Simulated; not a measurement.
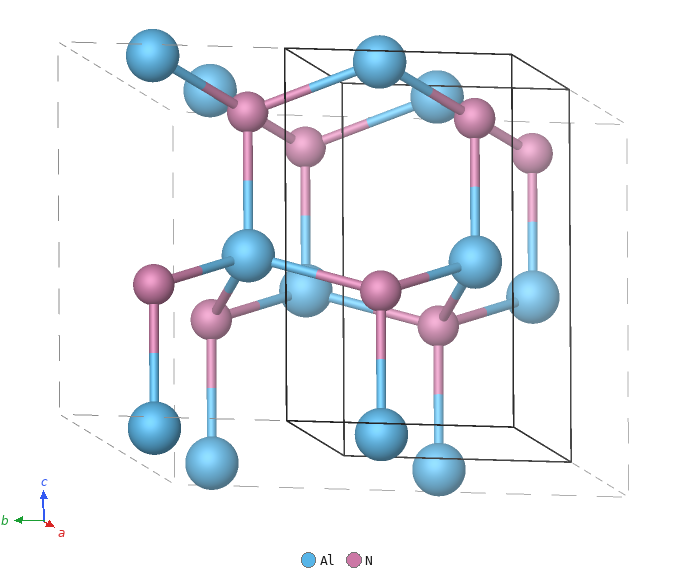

We look at a ball-and-stick model of the crystal from a general direction. A 2×2×1 array of cells is drawn; the unit cell has the solid edges.

- Its composition is AlN.
- The space group is P1: only translations remain.
- It is a distorted form of a primitive hexagonal structure, space group P6_3mc (No. 186) within 0.25 Å: wurtzite.
- Atoms per cell: 4 (2 Al, 2 N).
- Around each Al lie four N in a tetrahedral arrangement. N is coordinated by four Al in a tetrahedral arrangement.
- The bonds build a three-dimensional framework.

It goes back to a structure as deposited in the Crystallography Open Database. The cell was then strained or its atoms displaced on purpose. It went into a calculation with the program.

Time and hardware: the run behind this (4 atoms in its input) needed 71 s of wall time on one thread of Arm Neoverse V1, with a peak memory of 1.3 GiB. The host was shared, so the time is rough. The program was a development build.
